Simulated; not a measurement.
# GaSb₀.₅₉₄P₀.₄₀₆: bonds in an alloy

A zinc-blende alloy, GaSb₀.₅₉₄P₀.₄₀₆, in a cell of 64 atoms, relaxed to a mean lattice constant of 5.921 Å. A PBE calculation by the program (a plane-wave cutoff of 420 eV and 2 × 2 × 2 k-points). The mixed sites were filled at random, and cell and atoms were relaxed.

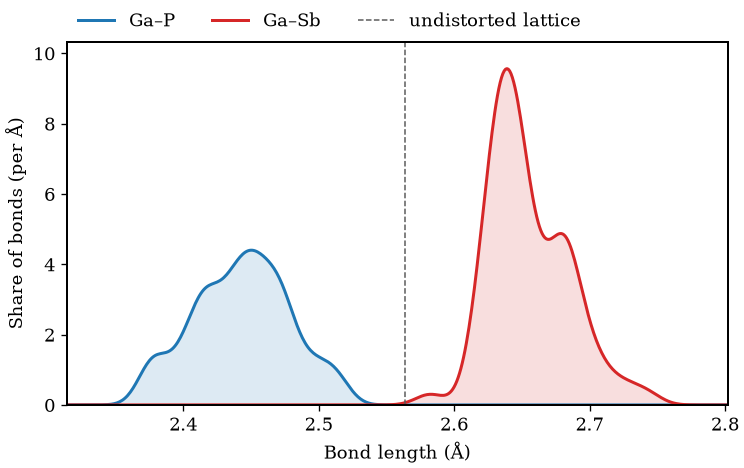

Ga–P bonds average 2.443 Å and Ga–Sb bonds 2.655 Å. On the undistorted lattice of this size all of them would measure 2.564 Å (dashed). X-ray diffraction sees that mean lattice; the bonds keep much of their own lengths by bending the angles. The curves are smoothed by 0.010 Å.

Measured cost: 8.3 s on 1 × NVIDIA GB200 with 32 threads of Arm Neoverse V2, shared host (cell relaxation, PBE, Ga32Sb19P13, 64 atoms, k-mesh 2×2×2, cutoff 420 eV).
